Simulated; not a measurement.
**Charge state −2 of C_O in Li3VO4 (Pmn2_1)**

One charge state (−2) of a substitutional impurity in Li3VO4 (Pmn2_1), run in a cell of 64 host atoms with 1 O taken out and 1 C put in.

Calculated with an electronic-structure code; plane-wave PAW DFT, PBEsol and r2SCAN; relaxation and single points of a defect supercell at fixed charge in a uniform background.

## 1. Starting point

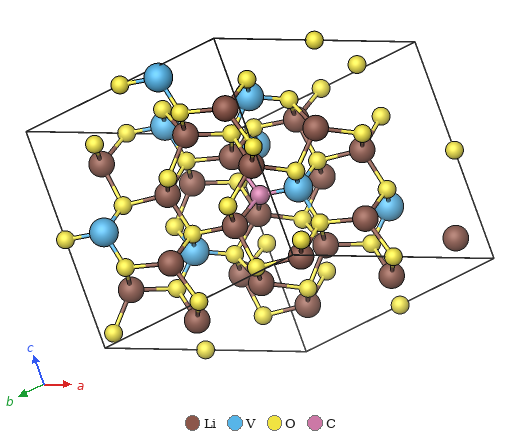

The starting structure, seen from a free direction (lithium brown, vanadium blue, oxygen yellow, carbon pink). Bonds to atoms that aren't drawn are left out. Some periodic images of atoms are drawn too.

The cell holds 64 atoms: 24 Li, 8 V, 31 O and 1 C. Its edges and angles: a = 9.648 Å, b = 9.648 Å, c = 9.648 Å, α = 98.7°, β = 111.7°, γ = 118.7°. It derives from Li3VO4 (space group Pmn2_1). Nearest the centre at fractional (0.645, 0.668, 0.702): C52 at 0.00 Å, V32 at 1.72 Å, Li10 at 1.96 Å, Li16 at 1.98 Å, Li24 at 1.98 Å, O61 at 2.77 Å, O56 at 2.82 Å, O47 at 2.83 Å. The cell carries charge −2.

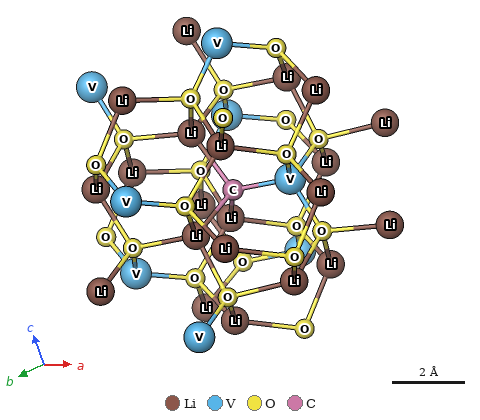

The atoms within 5 Å of the centre.

The host's dielectric constants go in as inputs: (3.25, 3.13, 3.33) for the electrons alone, (6.65, 6.29, 7.70) with the ions, computed on the host (DFPT, PBEsol).

The cell's shortest repeat is 9.6 Å.

## 2. Geometry, PBEsol

Each atom starts 0.05 Å or so off its site in a random direction. Forces are taken at the zone centre alone. The cell holds 2 electrons more than the neutral one, with a uniform background that keeps it neutral on the whole.

qm2.relax/input.yaml

```yaml
crystal:
  lattice:
    - [-6.28601233, 5.41796059, 4.92165774]
    - [6.28601233, -5.41796059, 4.92165774]
    - [6.28601233, 5.41796059, -4.92165774]
  atoms:
    - { symbol: Li, position: [0.33914451, 0.12883346, 0.45779917] }
    - { symbol: Li, position: [0.33914451, 0.62883346, 0.95779917] }
    - { symbol: Li, position: [0.83914451, 0.12883346, 0.95779917] }
    - { symbol: Li, position: [0.83914451, 0.62883346, 0.45779917] }
    - { symbol: Li, position: [0.4210343, 0.38134534, 0.29220083] }
    - { symbol: Li, position: [0.4210343, 0.88134534, 0.79220083] }
    - { symbol: Li, position: [0.9210343, 0.38134534, 0.79220083] }
    - { symbol: Li, position: [0.9210343, 0.88134534, 0.29220083] }
    - { symbol: Li, position: [0.4210343, 0.12883346, 0.03968896] }
    - { symbol: Li, position: [0.4210343, 0.62883346, 0.53968896] }
    - { symbol: Li, position: [0.9210343, 0.12883346, 0.53968896] }
    - { symbol: Li, position: [0.9210343, 0.62883346, 0.03968896] }
    - { symbol: Li, position: [0.33914451, 0.38134534, 0.71031104] }
    - { symbol: Li, position: [0.33914451, 0.88134534, 0.21031104] }
    - { symbol: Li, position: [0.83914451, 0.38134534, 0.21031104] }
    - { symbol: Li, position: [0.83914451, 0.88134534, 0.71031104] }
    - { symbol: Li, position: [0.08861849, 0.25533769, 0.33328079] }
    - { symbol: Li, position: [0.08861849, 0.75533769, 0.83328079] }
    - { symbol: Li, position: [0.58861849, 0.25533769, 0.83328079] }
    - { symbol: Li, position: [0.58861849, 0.75533769, 0.33328079] }
    - { symbol: Li, position: [0.1720569, 0.25533769, 0.91671921] }
    - { symbol: Li, position: [0.1720569, 0.75533769, 0.41671921] }
    - { symbol: Li, position: [0.6720569, 0.25533769, 0.41671921] }
    - { symbol: Li, position: [0.6720569, 0.75533769, 0.91671921] }
    - { symbol: V, position: [0.08546861, 0.0005266, 0.08494202] }
    - { symbol: V, position: [0.08546861, 0.5005266, 0.58494202] }
    - { symbol: V, position: [0.58546861, 0.0005266, 0.58494202] }
    - { symbol: V, position: [0.58546861, 0.5005266, 0.08494202] }
    - { symbol: V, position: [0.16558458, 0.0005266, 0.66505798] }
    - { symbol: V, position: [0.16558458, 0.5005266, 0.16505798] }
    - { symbol: V, position: [0.66558458, 0.0005266, 0.16505798] }
    - { symbol: V, position: [0.66558458, 0.5005266, 0.66505798] }
    - { symbol: O, position: [0.2151926, 0.1676592, 0.27234667] }
    - { symbol: O, position: [0.2151926, 0.6676592, 0.77234667] }
    - { symbol: O, position: [0.7151926, 0.1676592, 0.77234667] }
    - { symbol: O, position: [0.7151926, 0.6676592, 0.27234667] }
    - { symbol: O, position: [0.41314872, 0.32682813, 0.08632059] }
    - { symbol: O, position: [0.41314872, 0.82682813, 0.58632059] }
    - { symbol: O, position: [0.91314872, 0.32682813, 0.58632059] }
    - { symbol: O, position: [0.91314872, 0.82682813, 0.08632059] }
    - { symbol: O, position: [0.2151926, 0.44284594, 0.5475334] }
    - { symbol: O, position: [0.2151926, 0.94284594, 0.0475334] }
    - { symbol: O, position: [0.7151926, 0.44284594, 0.0475334] }
    - { symbol: O, position: [0.7151926, 0.94284594, 0.5475334] }
    - { symbol: O, position: [0.14531253, 0.44284594, 0.97765333] }
    - { symbol: O, position: [0.14531253, 0.94284594, 0.47765333] }
    - { symbol: O, position: [0.64531253, 0.44284594, 0.47765333] }
    - { symbol: O, position: [0.64531253, 0.94284594, 0.97765333] }
    - { symbol: O, position: [0.14531253, 0.1676592, 0.7024666] }
    - { symbol: O, position: [0.14531253, 0.6676592, 0.2024666] }
    - { symbol: O, position: [0.64531253, 0.1676592, 0.2024666] }
    - { symbol: O, position: [0.64531253, 0.6676592, 0.7024666] }
    - { symbol: O, position: [0.37002559, 0.05452164, 0.81550395] }
    - { symbol: O, position: [0.37002559, 0.55452164, 0.31550395] }
    - { symbol: O, position: [0.87002559, 0.05452164, 0.31550395] }
    - { symbol: O, position: [0.87002559, 0.55452164, 0.81550395] }
    - { symbol: O, position: [0.48901769, 0.05452164, 0.43449605] }
    - { symbol: O, position: [0.48901769, 0.55452164, 0.93449605] }
    - { symbol: O, position: [0.98901769, 0.05452164, 0.93449605] }
    - { symbol: O, position: [0.98901769, 0.55452164, 0.43449605] }
    - { symbol: O, position: [0.49050753, 0.32682813, 0.66367941] }
    - { symbol: O, position: [0.49050753, 0.82682813, 0.16367941] }
    - { symbol: O, position: [0.99050753, 0.32682813, 0.16367941] }
    - { symbol: O, position: [0.99050753, 0.82682813, 0.66367941] }
  supercell: [1, 1, 1]
  defects: [{ substitution: { at: 51, symbol: C } }]
total_charge: -2
basis:
  ecutwfc: 420
  xc_grid: 2
hamiltonian:
  xc: pbesol
kpoints:
  mp_grid: { grid: [1, 1, 1] }
scf:
  occupations: { method: fixed }
  max_iter: 80
output:
  forces: true
  charged_corrections: { epsilon: [3.25, 3.13, 3.33], static_epsilon: [6.65, 6.29, 7.7] }
relax:
  f_tol: 0.02
  max_steps: 80
  random_displacement: { amplitude: 0.05, seed: 8666 }
checkpoint:
  write: "../qm2.relax.run"
  compress: false
  write_wavefunctions: true
  write_every: 100000
```

The run is started by

```console
dft run input.yaml --threads 2 --pin off --max-ram 3768MiB --backend cpu --events-out ev --progress --plain --runs-dir out
```

Numbers of over 12 decimals in the logs are rounded to 6 here.

Log:

```text
[... repeated set-up lines and file paths are left out, and long positions are rounded to six places ...]
Engine: dft, aarch64-unknown-linux-gnu
Pseudopotentials: kind: paw
Pseudopotential: Li, paw, valence charge 3, recommended cutoff 420 eV (normal), Li.paw
Pseudopotential: V, paw, valence charge 13, recommended cutoff 420 eV (normal), V.paw
Pseudopotential: O, paw, valence charge 6, recommended cutoff 420 eV (normal), O.paw
Pseudopotential: C, paw, valence charge 4, recommended cutoff 420 eV (normal), C.paw
Functional definition: PBEsol
  exchange = pbesol_x
  correlation = pbesol_c
Crystal: 64 atoms, lattice volume = 670.475 Å³
Basis set: ecut = 420 eV, 13091 PW (Γ), exchange–correlation on 144×144×144 points (8 copies of the dense FFT grid, shifted against one another)
Bands: 248, of which v1, the nominal top of the filled ones, is band 184 counted from 1 (183 counted from 0)
Symmetry: 1 space group operations
k-points: 1
Non-local potential: Li, projectors of the file, l = 0: 3, l = 1: 2, l = 2: 1
Non-local potential: V, projectors of the file, l = 0: 3, l = 1: 2, l = 2: 3, l = 3: 1
Non-local potential: O, projectors of the file, l = 0: 2, l = 1: 2, l = 2: 1
Non-local potential: C, projectors of the file, l = 0: 2, l = 1: 2, l = 2: 1
PAW form: soft (Blöchl's): semilocal exchange-correlation on the pseudo side does not see the compensation charge
PAW frozen core: V, regenerated for the run's functional, and the local potential with it (the file was generated under x = pbe(κ = 0.804, μ = 0.219515), c = pbe(β = 0.066725))
PAW frozen core: O, regenerated for the run's functional, and the local potential with it (the file was generated under x = pbe(κ = 0.804, μ = 0.219515), c = pbe(β = 0.066725))
PAW frozen core: C, regenerated for the run's functional, and the local potential with it (the file was generated under x = pbe(κ = 0.804, μ = 0.219515), c = pbe(β = 0.066725))
PAW one-centre angular grid: Li, 110 points (default); XC on 64 Gauss nodes
PAW one-centre angular grid: V, 590 points (default); XC on 64 Gauss nodes
PAW one-centre angular grid: O, 110 points (default); XC on 64 Gauss nodes
PAW one-centre angular grid: C, 110 points (default); XC on 64 Gauss nodes
Initial density: superposition of atomic densities (neutral atoms scaled as one to the charged cell's electrons: chi_scale 0, normalization atom), corrected by the library's trained network
Initial wavefunctions: pseudopotential atomic-orbital guess
Functional: x = pbesol(κ = 0.804, μ = 0.123457), c = pbesol(β = 0.046)
SCF iter   1: F=—  HF=-45642.487414 eV  |F-HF|=—  |Δ(HF+E_count)|=         —  Δρ=3.08e-2  dr2=1.24e1  ethr=1.77e-3  ⟨swp⟩=4.0  Hψ=652  notcnv=0  defer=52
preconditioner: auto → Resta (q_TF=auto, 2.469 Å⁻¹)  ε∞=4.8  [insulator: Δε(μ)=2.694 eV  Ē_g=11.811 eV  n_scr=170 (ndim 8)  ℏωp=22.9 eV  f_vac=0.039  ε∞_Penn≈4.8]
SCF iter   2: F=—  HF=-45640.023292 eV  |F-HF|=—  |Δ(HF+E_count)|=    2.46e0  Δρ=1.92e-2  dr2=3.68e0  ethr=1.77e-3  ⟨swp⟩=2.0  Hψ=365  notcnv=0  defer=52
SCF iter   3: F=—  HF=-45639.717608 eV  |F-HF|=—  |Δ(HF+E_count)|=   3.06e-1  Δρ=1.37e-2  dr2=2.06e0  ethr=1.00e-3  ⟨swp⟩=2.0  Hψ=401  notcnv=0  defer=50
SCF iter   4: F=—  HF=-45639.442405 eV  |F-HF|=—  |Δ(HF+E_count)|=   2.75e-1  Δρ=4.65e-3  dr2=2.06e-1  ethr=5.59e-4  ⟨swp⟩=2.0  Hψ=331  notcnv=0  defer=60
SCF iter   5: F=—  HF=-45639.434141 eV  |F-HF|=—  |Δ(HF+E_count)|=   8.26e-3  Δρ=5.59e-3  dr2=3.85e-1  ethr=5.60e-5  ⟨swp⟩=2.0  Hψ=436  notcnv=0  defer=61
SCF iter   6: F=—  HF=-45639.389933 eV  |F-HF|=—  |Δ(HF+E_count)|=   4.42e-2  Δρ=1.59e-3  dr2=2.29e-2  ethr=5.60e-5  ⟨swp⟩=3.0  Hψ=293  notcnv=0  defer=62
SCF iter   7: F=—  HF=-45639.387585 eV  |F-HF|=—  |Δ(HF+E_count)|=   2.35e-3  Δρ=7.24e-4  dr2=3.82e-3  ethr=6.21e-6  ⟨swp⟩=2.0  Hψ=266  notcnv=0  defer=62
SCF iter   8: F=—  HF=-45639.388174 eV  |F-HF|=—  |Δ(HF+E_count)|=   5.90e-4  Δρ=1.01e-3  dr2=9.70e-3  ethr=1.04e-6  ⟨swp⟩=2.0  Hψ=373  notcnv=0  defer=62
SCF iter   9: F=—  HF=-45639.387540 eV  |F-HF|=—  |Δ(HF+E_count)|=   6.35e-4  Δρ=2.97e-4  dr2=9.34e-4  ethr=1.04e-6  ⟨swp⟩=2.0  Hψ=342  notcnv=0  defer=62
SCF iter  10: F=—  HF=-45639.387574 eV  |F-HF|=—  |Δ(HF+E_count)|=   3.38e-5  Δρ=2.78e-4  dr2=6.68e-4  ethr=2.54e-7  ⟨swp⟩=2.0  Hψ=293  notcnv=0  defer=62
SCF iter  11: F=—  HF=-45639.387517 eV  |F-HF|=—  |Δ(HF+E_count)|=   5.70e-5  Δρ=6.28e-5  dr2=4.13e-5  ethr=1.81e-7  ⟨swp⟩=2.0  Hψ=290  notcnv=0  defer=62
SCF iter  12: F=—  HF=-45639.387525 eV  |F-HF|=—  |Δ(HF+E_count)|=   8.47e-6  Δρ=5.54e-5  dr2=2.97e-5  ethr=1.12e-8  ⟨swp⟩=2.0  Hψ=291  notcnv=0  defer=62
SCF iter  13: F=-45639.387521 eV  HF=-45639.387525 eV  |F-HF|=4.94e-6  |Δ(HF+E_count)|=   4.66e-7  Δρ=3.32e-5  dr2=9.17e-6  ethr=2.72e-9  ⟨swp⟩=2.0  Hψ=624  notcnv=0
SCF 1 converged in 13 iterations: F = -45639.387521 eV  dr2 = 9.17e-6
  greatest PAW one-centre occupation: 1.000 electrons in one spin orbital (limit 2), on the Li atom at site 15 (counted from 0), in its partial waves of l = 0
relax step   1: F+E_penalty+E_count = -45639.38752052 eV  Δ(F+E_penalty+E_count) = +0.000e0 eV  max|allowed force component| = 2.541e0 eV/Å  Δτ_max = 0.0000 Å  (13 SCF iters, dr2 threshold 1.00e-5 eV, accepted)
[... the SCF cycles and remarks between the steps are left out from here to the last step ...]
relax step   2: F+E_penalty+E_count = -45640.49166423 eV  Δ(F+E_penalty+E_count) = -1.104e0 eV  max|allowed force component| = 1.330e0 eV/Å  Δτ_max = 0.1232 Å  (8 SCF iters, dr2 threshold 1.00e-4 eV, accepted)
relax step   3: F+E_penalty+E_count = -45641.03475275 eV  Δ(F+E_penalty+E_count) = -5.431e-1 eV  max|allowed force component| = 6.217e-1 eV/Å  Δτ_max = 0.1966 Å  (8 SCF iters, dr2 threshold 1.00e-4 eV, accepted)
relax step   4: F+E_penalty+E_count = -45641.08308085 eV  Δ(F+E_penalty+E_count) = -4.833e-2 eV  max|allowed force component| = 2.897e-1 eV/Å  Δτ_max = 0.0591 Å  (7 SCF iters, dr2 threshold 8.45e-5 eV, accepted)
relax step   5: F+E_penalty+E_count = -45641.10817575 eV  Δ(F+E_penalty+E_count) = -2.509e-2 eV  max|allowed force component| = 1.188e-1 eV/Å  Δτ_max = 0.1028 Å  (8 SCF iters, dr2 threshold 1.82e-5 eV, accepted)
relax step   6: F+E_penalty+E_count = -45641.11660597 eV  Δ(F+E_penalty+E_count) = -8.430e-3 eV  max|allowed force component| = 1.801e-1 eV/Å  Δτ_max = 0.0893 Å  (8 SCF iters, dr2 threshold 2.37e-6 eV, accepted)
relax step   7: F+E_penalty+E_count = -45641.11884358 eV  Δ(F+E_penalty+E_count) = -2.238e-3 eV  max|allowed force component| = 7.339e-2 eV/Å  Δτ_max = 0.0253 Å  (7 SCF iters, dr2 threshold 5.45e-6 eV, accepted)
relax step   8: F+E_penalty+E_count = -45641.11923955 eV  Δ(F+E_penalty+E_count) = -3.960e-4 eV  max|allowed force component| = 3.742e-2 eV/Å  Δτ_max = 0.0076 Å  (7 SCF iters, dr2 threshold 8.95e-7 eV, accepted)
SCF iter   1: F=—  HF=-45641.119920 eV  |F-HF|=—  |Δ(HF+E_count)|=         —  Δρ=3.08e-4  dr2=5.42e-4  ethr=1.93e-6  ⟨swp⟩=4.0  Hψ=439  notcnv=0  defer=62
SCF iter   2: F=—  HF=-45641.119858 eV  |F-HF|=—  |Δ(HF+E_count)|=   6.23e-5  Δρ=1.76e-4  dr2=1.57e-4  ethr=1.47e-7  ⟨swp⟩=2.0  Hψ=356  notcnv=0  defer=50
SCF iter   3: F=—  HF=-45641.119858 eV  |F-HF|=—  |Δ(HF+E_count)|=   3.61e-7  Δρ=1.10e-4  dr2=8.09e-5  ethr=4.26e-8  ⟨swp⟩=2.0  Hψ=329  notcnv=0  defer=50
SCF iter   4: F=—  HF=-45641.119430 eV  |F-HF|=—  |Δ(HF+E_count)|=   4.27e-4  Δρ=5.47e-5  dr2=1.94e-5  ethr=2.20e-8  ⟨swp⟩=2.0  Hψ=329  notcnv=0  defer=50
SCF iter   5: F=—  HF=-45641.119428 eV  |F-HF|=—  |Δ(HF+E_count)|=   1.83e-6  Δρ=1.95e-5  dr2=2.82e-6  ethr=5.28e-9  ⟨swp⟩=2.0  Hψ=329  notcnv=0  defer=50
SCF iter   6: F=—  HF=-45641.119428 eV  |F-HF|=—  |Δ(HF+E_count)|=   1.36e-7  Δρ=1.11e-5  dr2=1.07e-6  ethr=7.66e-10  ⟨swp⟩=2.0  Hψ=328  notcnv=0  defer=50
SCF iter   7: F=—  HF=-45641.119428 eV  |F-HF|=—  |Δ(HF+E_count)|=   1.04e-7  Δρ=3.90e-6  dr2=1.03e-7  ethr=2.91e-10  ⟨swp⟩=2.0  Hψ=294  notcnv=0  defer=50
SCF iter   8: F=-45641.119428 eV  HF=-45641.119428 eV  |F-HF|=4.94e-9  |Δ(HF+E_count)|=   1.75e-8  Δρ=1.93e-6  dr2=2.41e-8  ethr=2.72e-11  ⟨swp⟩=3.0  Hψ=601  notcnv=0
SCF 9 converged in 8 iterations: F = -45641.119428 eV  dr2 = 2.41e-8
relax step   9: F+E_penalty+E_count = -45641.11942815 eV  Δ(F+E_penalty+E_count) = -1.886e-4 eV  max|allowed force component| = 1.219e-2 eV/Å  Δτ_max = 0.0032 Å  (8 SCF iters, accepted)
NSCF: frozen V_eff on 1 k-points
the band table was solved once a step of the walk had ended and its energy, with any forces and stress, was formed, with the checks that follow a solve (1023 applications of the Hamiltonian). They found nothing against the state; [...]
SCF converged after 8 iterations
Free energy (F): -45641.119428 eV
Harris-Foulkes:  -45641.119428 eV  (|F-HF|=4.94e-9)
Internal energy: -45641.119428 eV  (E = F + TS)
E sigma→0 (E₀):  -45641.119428 eV
Fermi energy:    6.035042 eV
--- Per-component energies (eV) ---
  E_band       = -4875.355827
  E_kinetic    = 8775.600774
  E_local      = -28864.005281  (includes V_loc(G=0)·N_el)
  E_nonlocal   = 348.423840
  E_hartree    = 11226.656649
  E_xc         = -3624.433849
  E_vxc        = -4642.345643  (∫ρ·V_xc dr)
  E_paw        = -13964.251751  (= ΣΔE_a)
  E_vpaw       = -2946.421265  (= ΣTr[D̂ρ^β])
  E_aug_tail   = 0.078960  (compensation charges beyond the density's cutoff)
  E_ewald      = -19541.501229
  E_core_change = 2.312458  (= ΣΔE_core)
  E_smearing   = -0.000000  (= −TS)
  E_closure    = -0.000000  (closes the sum)
  E_deformation_potential = -30.106924  (in the stress; not in F)
  Σ components = -45641.119428   (vs F -45641.119428, Δ=0.00e0)
--- Forces (eV/Å), atoms counted from 1 ---
  atom   1  Li    -0.00287527    -0.00390772    -0.00254685
  atom   2  Li    -0.00092612     0.00019867    -0.00085008
  [... 7 atoms left out ...]
  atom  10  Li    -0.00187051    -0.00058615    -0.00277405
  [... 2 atoms left out ...]
  atom  13  Li     0.00427797    -0.00371545    -0.00208443
  [... 2 atoms left out ...]
  atom  16  Li     0.00072365     0.00119658     0.01011038
  [... 7 atoms left out ...]
  atom  24  Li     0.00313868     0.00314907    -0.00053653
  [... 7 atoms left out ...]
  atom  32  V     -0.00671464    -0.00180123     0.00631583
  [... 14 atoms left out ...]
  atom  47  O      0.00248004     0.00350448    -0.00250874
  [... 4 atoms left out ...]
  atom  52  C     -0.00270323     0.00006799    -0.01219024
  [... 3 atoms left out ...]
  atom  56  O     -0.00117940    -0.00270253    -0.00226287
  [... 4 atoms left out ...]
  atom  61  O      0.00139316    -0.00112173     0.00330019
  [... 2 atoms left out ...]
  atom  64  O      0.00163449     0.00009479     0.00046741
  max |Σ_I F_I| component: 2.34e-5 eV/Å
--- Charged-cell corrections in eV (Makov–Payne, q = -2.000 e, ε = [6.650, 6.290, 7.700]) ---
  F (periodic)     = -45641.119428  (uncorrected; the corrections below are reported, never added to it)
  E_corr1          = +1.382556  (monopole, q²α_M/2ε̄L, of the cell on which ε is isotropic)
  F Makov-Payne    = -45639.736872  (F + E_corr1; no measured alignment; for a localised charge, not one spread in a band: unchecked)
  no potential alignment in this run, which stands beside a crystal: run the host's input off dft write-host-input, and read the two finished runs by dft place-levels (neither reads a slab, a wire or a sheet, whose cell leaves a vacuum)
--- Band table (eV) ---
  k-point 0: bands = ["-60.0482", "-59.9680", "-59.8877", "-59.8720", [... 240 left out ...] "13.7919", "13.9254", "13.9993", "14.0700"]
--- Relaxed structure (9 steps of the walk, 9 accepted, 0 SCFs on fresh bases) ---
  F+E_penalty+E_count = -45641.11942815 eV   max|allowed force component| = 1.219e-2 eV/Å
  atoms:
    - { symbol: Li, position: [0.345077, 0.132377, 0.460046] }
    - { symbol: Li, position: [0.334825, 0.626363, 0.954588] }
    [... 7 atoms left out ...]
    - { symbol: Li, position: [0.414767, 0.626535, 0.533684] }
    [... 2 atoms left out ...]
    - { symbol: Li, position: [0.397101, 0.431458, 0.708448] }
    [... 2 atoms left out ...]
    - { symbol: Li, position: [0.832831, 0.868615, 0.708094] }
    [... 7 atoms left out ...]
    - { symbol: Li, position: [0.675901, 0.757037, 0.922024] }
    [... 7 atoms left out ...]
    - { symbol: V, position: [0.664842, 0.488288, 0.662969] }
    [... 14 atoms left out ...]
    - { symbol: O, position: [0.644513, 0.431913, 0.465183] }
    [... 4 atoms left out ...]
    - { symbol: C, position: [0.630911, 0.646675, 0.700377] }
    [... 3 atoms left out ...]
    - { symbol: O, position: [0.883997, 0.553388, 0.823948] }
    [... 4 atoms left out ...]
    - { symbol: O, position: [0.483978, 0.305294, 0.663162] }
    [... 2 atoms left out ...]
    - { symbol: O, position: [1.000134, 0.832889, 0.664570] }
```

Elapsed: 76 s, on 2 threads of Arm Neoverse V1, shared host; peak memory 0.93 GiB; 2.5 min of CPU time.

[end of part 1 of 2]

[Logs are printed without paths, hosts, clocks, repeated set-up lines and the standing remarks that a program may print on its own settings, such as how far it seeks lower states.]

[Hosts, paths, dates, database ids (printed as entryN), source tags and the programs' standing remarks are cut or masked in the printed files.]

[A defect's name tells the site on which it was built; relaxed atoms can leave that site.]

[For some hosts the program warned that the k-mesh of the response run may be too coarse for force constants and the static dielectric constant; such warnings are not shown here.]
